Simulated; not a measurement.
Run report: Ta, single-point calculation

System: Ta (P6₃/mmc, 4 atoms in the cell).
Method: DFT PBEsol, scalar-relativistic, plane waves, PAW, no spin polarisation.

The structure derives from a Materials Project entry. It belongs to a series of runs on one base structure; here: the relaxed cell repeated 2 times. Figures and captions count atoms from 1; the log counts them from 0 in places.

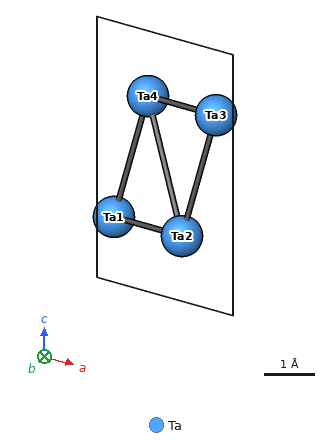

Fig. 1: The structure as given in the input (ball-and-stick view of the cell of the calculation, along the b axis; atoms are numbered from 1 in the order of the input).

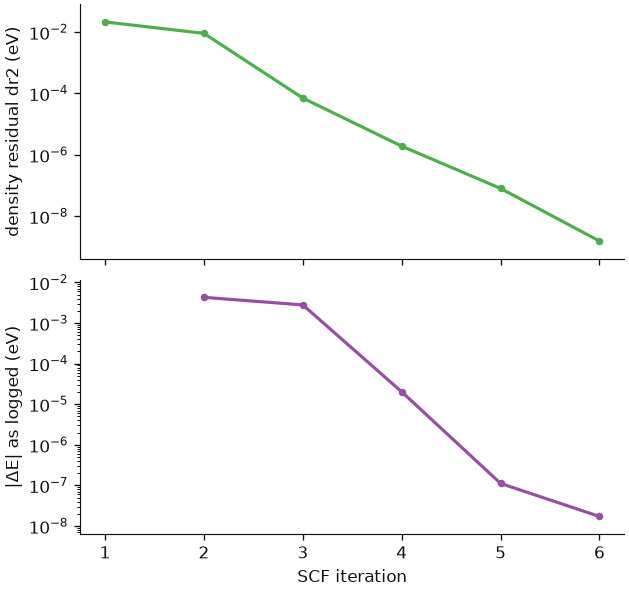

Fig. 2: Convergence of the self-consistent field: density residual dr2 and size of the energy change against the SCF iteration. The residual falls at every step.

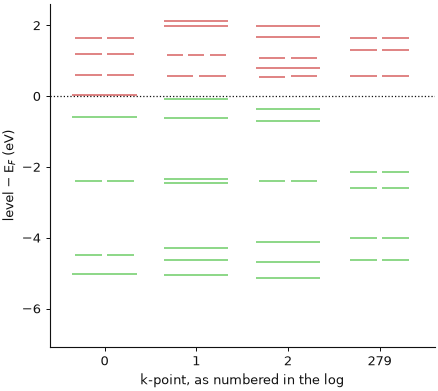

Fig. 3: Kohn–Sham levels near the Fermi level (dotted) at the few k-points that the log prints; levels within 0.02 eV of each other stand side by side. The system is metallic on the full mesh.

These pictures come from the run below.

**Input file**
```yaml
crystal:
  lattice:
    - [-2.8669354486, 0.0, 0.0]
    - [0.0, 4.9656778589, 0.0]
    - [1.4334677243, -2.4828389295, -5.0914149207]
  atoms:
    - { symbol: Ta, position: [0.125, 0.7916666667, 0.25] }
    - { symbol: Ta, position: [0.625, 0.2916666667, 0.25] }
    - { symbol: Ta, position: [0.875, 0.2083333333, 0.75] }
    - { symbol: Ta, position: [0.375, 0.7083333333, 0.75] }
basis:
  ecutwfc: 420
kpoints:
  mp_grid: { grid: [12, 12, 12] }
hamiltonian:
  xc: pbesol
scf:
  occupations: { method: gaussian, width: 0.15 }
output:
  forces: true
  stress: true
  eigenvalues: true
```

Launched with:
```bash
dft run input.yaml --threads 1 --pin off --max-ram 2560MiB --backend cpu --events-out ev --progress --plain --runs-dir out
```

**Output**
```
Engine: dft, aarch64-unknown-linux-gnu
Pseudopotentials: kind: paw
Pseudopotential: Ta, paw, valence charge 13, recommended cutoff 420 eV (normal), Ta.paw
Functional definition: PBEsol
  exchange = pbesol_x
  correlation = pbesol_c
Crystal: 4 atoms, lattice volume = 72.483 Å³
Basis set: ecut = 420 eV, 1429 PW (Γ), exchange–correlation on 40×72×80 points (8 copies of the dense FFT grid, shifted against one another)
Bands: 32, of which v1, the nominal top of the filled ones, is band 26 counted from 1 (25 counted from 0)
Symmetry: 16 space group operations
Space group: P63/mmc (ITA 194), of the structure as read, at distance tolerance 4.2e-5 Å
k-points: 280 of 1728
Non-local potential: Ta, projectors of the file, l = 0: 3, l = 1: 2, l = 2: 2, l = 3: 1
PAW form: soft (Blöchl's): semilocal exchange-correlation on the pseudo side does not see the compensation charge
PAW frozen core: Ta, regenerated for the run's functional, and the local potential with it (the file was generated under x = pbe(κ = 0.804, μ = 0.2195149727645171), c = pbe(β = 0.06672455060314922))
PAW one-centre angular grid: Ta, 590 points (default); XC on 64 Gauss nodes
Initial density: superposition of atomic densities (neutral atoms: chi_scale 0, normalization atom), corrected by the library's trained network
Initial wavefunctions: pseudopotential atomic-orbital guess
Functional: x = pbesol(κ = 0.804, μ = 0.12345679012345678), c = pbesol(β = 0.046)
SCF iter   1: F=—  HF=-39224.845642 eV  |F-HF|=—  |Δ(HF+E_count)|=         —  Δρ=6.30e-3  dr2=2.13e-2  ethr=1.77e-3  ⟨swp⟩=4.3  Hψ=34639  notcnv=0
preconditioner: auto → Kerker (q_TF=auto, 2.581 Å⁻¹)  [metal: Δε(μ)=0.001 eV  Ē_g=4.017 eV  σ=0.150 eV  W_gap=0.00  n_scr=22 (ndim 8)  ℏωp=19.5 eV  f_vac=0.000  D(μ)=4.66/eV (n_scr^D=50)]
SCF iter   2: F=—  HF=-39224.841354 eV  |F-HF|=—  |Δ(HF+E_count)|=   4.29e-3  Δρ=3.88e-3  dr2=9.03e-3  ethr=4.09e-5  ⟨swp⟩=1.0  Hψ=11200  notcnv=0
SCF iter   3: F=—  HF=-39224.838560 eV  |F-HF|=—  |Δ(HF+E_count)|=   2.79e-3  Δρ=4.19e-4  dr2=7.04e-5  ethr=1.74e-5  ⟨swp⟩=2.0  Hψ=11380  notcnv=0
SCF iter   4: F=—  HF=-39224.838540 eV  |F-HF|=—  |Δ(HF+E_count)|=   2.02e-5  Δρ=8.31e-5  dr2=1.91e-6  ethr=1.35e-7  ⟨swp⟩=2.1  Hψ=11755  notcnv=0
iter 5 did not close the SCF: its close was put off for the readings that it lacked (scf_convergence_deferred on its scf_iter line)
SCF iter   5: F=-39224.838540 eV  HF=-39224.838540 eV  |F-HF|=2.64e-8  |Δ(HF+E_count)|=   1.12e-7  Δρ=1.42e-5  dr2=8.02e-8  ethr=3.67e-9  ⟨swp⟩=2.2  Hψ=13009  notcnv=0
SCF iter   6: F=-39224.838540 eV  HF=-39224.838540 eV  |F-HF|=3.35e-10  |Δ(HF+E_count)|=   1.72e-8  Δρ=2.06e-6  dr2=1.55e-9  ethr=1.54e-10  ⟨swp⟩=4.0  Hψ=31357  notcnv=0
SCF 1 converged in 6 iterations: F = -39224.838540 eV  dr2 = 1.55e-9
  greatest PAW one-centre occupation: 1.000 electrons in one spin orbital (limit 2), on the Ta atom at site 3 (counted from 0), in its partial waves of l = 0
SCF converged after 6 iterations
Free energy (F): -39224.838540 eV
Harris-Foulkes:  -39224.838540 eV  (|F-HF|=3.35e-10)
Internal energy: -39224.786149 eV  (E = F + TS)
E sigma→0 (E₀):  -39224.812344 eV
Entropy (-TS):   -0.052390 eV (-13.098 meV/atom)
Fermi energy:    18.769716 eV
--- Per-component energies (eV) ---
  E_band       = -425.489750
  E_kinetic    = 1465.027746
  E_local      = -2228.845251  (includes V_loc(G=0)·N_el)
  E_nonlocal   = 70.557162
  E_hartree    = 771.458290
  E_xc         = -867.574050
  E_vxc        = -814.780012  (∫ρ·V_xc dr)
  E_paw        = -33090.091092  (= ΣΔE_a)
  E_vpaw       = -460.366670  (= ΣTr[D̂ρ^β])
  E_aug_tail   = 0.000554  (compensation charges beyond the density's cutoff)
  E_ewald      = -5346.174095
  E_core_change = 0.854586  (= ΣΔE_core)
  E_smearing   = -0.052390  (= −TS)
  E_closure    = 0.000000  (closes the sum)
  Σ components = -39224.838540   (vs F -39224.838540, Δ=0.00e0)
--- Forces (eV/Å), atoms counted from 1 ---
  atom   1  Ta     0.00000000    -0.00855976     0.00000000
  atom   2  Ta     0.00000000    -0.00855976     0.00000000
  atom   3  Ta     0.00000000     0.00855976    -0.00000000
  atom   4  Ta    -0.00000000     0.00855976    -0.00000000
  max |Σ_I F_I| component: 0.00e0 eV/Å
--- Stress (GPa, compression-positive) ---
       -0.264215       0.000000       0.000000
        0.000000      -0.156957       0.000000
        0.000000       0.000000       0.099396
  P = ⅓ Tr σ = -0.1073 GPa (-1.073 kbar)
--- Band table (eV; the first three rows and the last of 280) ---
  k-point 0: bands = ["-48.6673", "-48.5958", "-48.5324", "-48.5324", "-15.7977", "-15.7977", "-15.6972", "-14.9846", "-14.9846", "-14.8631", "-14.8631", "-14.7575", "-14.6442", "-14.6418", "-14.5500", "-14.5475", "10.4618", "13.7556", "14.2871", "14.2871", "16.3647", "16.3647", "18.1891", "18.7980", "19.3569", "19.3579", "19.9580", "19.9591", "20.3998", "20.3998", "21.4351", "21.4351"]
  k-point 1: bands = ["-48.6661", "-48.5970", "-48.5354", "-48.5294", "-15.8118", "-15.7753", "-15.6821", "-15.0266", "-14.9518", "-14.8851", "-14.8409", "-14.7746", "-14.6426", "-14.6402", "-14.5516", "-14.5491", "10.5256", "13.7300", "14.1456", "14.4803", "16.3121", "16.4198", "18.1557", "18.6844", "19.3466", "19.3477", "19.9302", "19.9313", "19.9375", "20.7451", "20.8973", "21.8821"]
  k-point 2: bands = ["-48.6626", "-48.6006", "-48.5382", "-48.5266", "-15.8169", "-15.7470", "-15.6379", "-15.0745", "-14.9293", "-14.9056", "-14.8245", "-14.8202", "-14.6380", "-14.6355", "-14.5563", "-14.5539", "10.7134", "13.6440", "14.0901", "14.6615", "16.3706", "16.3762", "18.0615", "18.3962", "19.3237", "19.3246", "19.5508", "19.8532", "19.8542", "20.4413", "20.7619", "22.0657"]
  k-point 279: bands = ["-48.5406", "-48.5406", "-48.5241", "-48.5241", "-15.8157", "-15.8157", "-15.7186", "-15.7186", "-15.1236", "-15.1236", "-14.9213", "-14.9213", "-14.9167", "-14.9167", "-14.8005", "-14.8005", "14.1339", "14.1339", "14.7658", "14.7658", "16.1730", "16.1730", "16.6276", "16.6276", "19.3399", "19.3399", "20.0782", "20.0782", "20.4070", "20.4070", "23.3449", "23.3449"]
```

**Key numbers**

```tsv
quantity	value
outcome	converged
space group (tolerance 0.01 Å)	P6₃/mmc (194)
electrons treated	52
free energy	−39224.8385 eV
Fermi energy	18.770 eV
gap on the k-point mesh	none (metallic)
pressure	−0.11 GPa
largest force (length of the vector)	0.009 eV/Å
hardware	1 thread of Arm Neoverse V1, 24 GiB of memory available, shared host
wall time	25 s
peak memory	0.65 GiB
```

**Remarks**

Spin–orbit coupling is left out, which matters for Ta.
